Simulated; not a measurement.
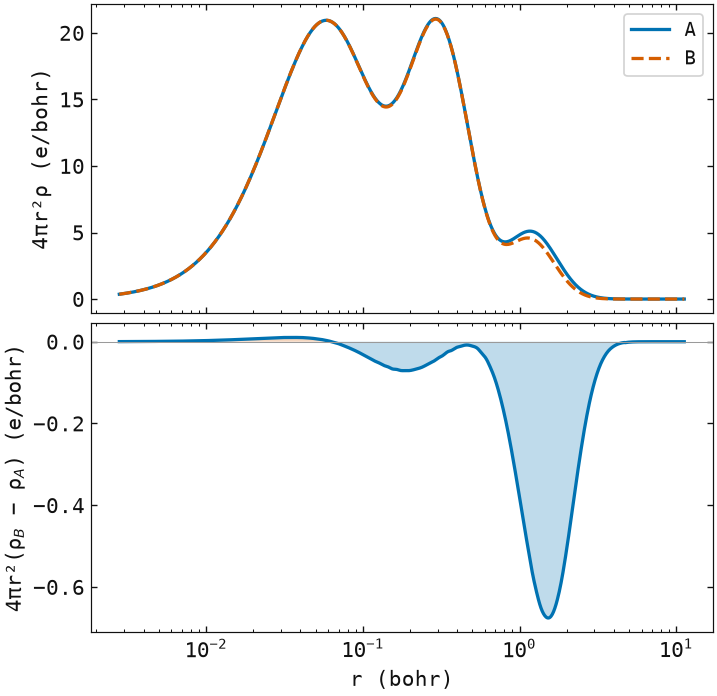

Two charge states of argon were computed: Ar²⁺ in [Ne] 3s2 3p4; Ar³⁺ in [Ne] 3s2 3p3. The calculation used the in-house radial solver at this level: scalar-relativistic Kohn-Sham, PBE, spin-unpolarised, spherical densities, point nucleus.

The plot shows both radial densities and the radial density of run B less that of run A; on the logarithmic r axis, areas aren't charges.

Q: Which run is A and which is B? Where does the charge move?

Answer: A is Ar²⁺ in [Ne] 3s2 3p4; B is Ar³⁺ in [Ne] 3s2 3p3. B holds hardly more charge than A anywhere and 1.0 electrons fewer where it is negative (most at r = 1.5 bohr), a net change of −1. The energy of B less that of A is 42.6 eV.

Time and hardware: of two timed runs behind this, the shorter needed 0.13 s of wall time and the longer 0.14 s, on one thread (processor not recorded).
